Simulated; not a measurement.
# GdCu2: the cost of one run

Method: DFT PBE+U (U_eff = 6 eV on Gd 4f), scalar-relativistic, plane waves, PAW.

**1. The system as given**

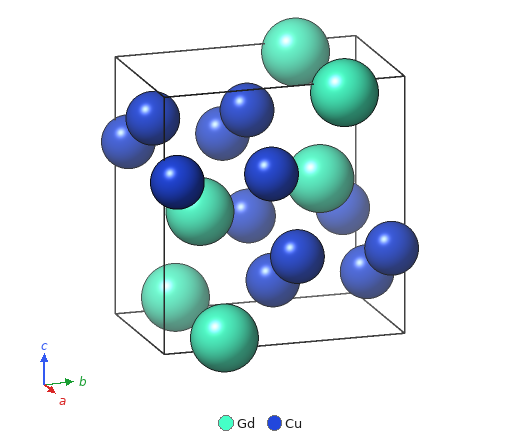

The starting structure, seen slightly off an axis (gadolinium teal, copper blue). The cell drawn here is the conventional one.

As a file:

```cif
data_structure
_symmetry_space_group_name_H-M 'P 1'
_symmetry_Int_Tables_number 1
_cell_length_a 5.4495
_cell_length_b 5.4495
_cell_length_c 5.4495
_cell_angle_alpha 133.487
_cell_angle_beta 101.683
_cell_angle_gamma 96.276
_cell_volume 107.71
loop_
_atom_site_label
_atom_site_type_symbol
_atom_site_fract_x
_atom_site_fract_y
_atom_site_fract_z
_atom_site_occupancy
Gd1 Gd 0.70664 0.95664 0.75000 1
Gd2 Gd 0.29336 0.04336 0.25000 1
Cu1 Cu 0.88900 0.33501 0.55399 1
Cu2 Cu 0.11100 0.66499 0.44601 1
Cu3 Cu 0.71898 0.66499 0.05399 1
Cu4 Cu 0.28102 0.33501 0.94601 1
```

The moments start at Gd 7.00 μB.

**2. First run, at the start cell**

Contents of input.yaml:

```yaml
crystal:
  lattice:
    - [-2.151724835, 3.4411569652, 3.6366622102]
    - [2.151724835, -3.4411569652, 3.6366622102]
    - [2.151724835, 3.4411569652, -3.6366622102]
  atoms:
    - { symbol: Gd, position: [0.7066358, 0.9566358, 0.75], spin: 7.0 }
    - { symbol: Gd, position: [0.2933642, 0.0433642, 0.25], spin: 7.0 }
    - { symbol: Cu, position: [0.88900312, 0.33500907, 0.55399405] }
    - { symbol: Cu, position: [0.11099688, 0.66499093, 0.44600595] }
    - { symbol: Cu, position: [0.71898498, 0.66499093, 0.05399405] }
    - { symbol: Cu, position: [0.28101502, 0.33500907, 0.94600595] }
basis:
  ecutwfc: 420
  ecutrho_ratio: 4
kpoints:
  mp_grid: { grid: [4, 4, 4] }
hamiltonian:
  xc: pbe
  hubbard: { sites: [{ species: Gd, l: f, u_eff: 6.0 }] }
scf:
  occupations: { method: gaussian, width: 0.05 }
output:
  forces: true
  stress: true
  eigenvalues: true
  populations: true
  hubbard: { sites: [{ species: Gd, l: f }] }
magnetization:
  spin_polarized: true
```

Launch:

```sh
$ dft run input.yaml --threads 8 --pin off --max-ram 22528MiB --backend cpu --events-out ev --progress --plain --runs-dir out
```

**Question.** How long does this run take on 8 threads of Intel Xeon 6975P-C (Granite Rapids), shared host, and how much memory does it need?

About 5.3 s, with a peak of 0.94 GiB.
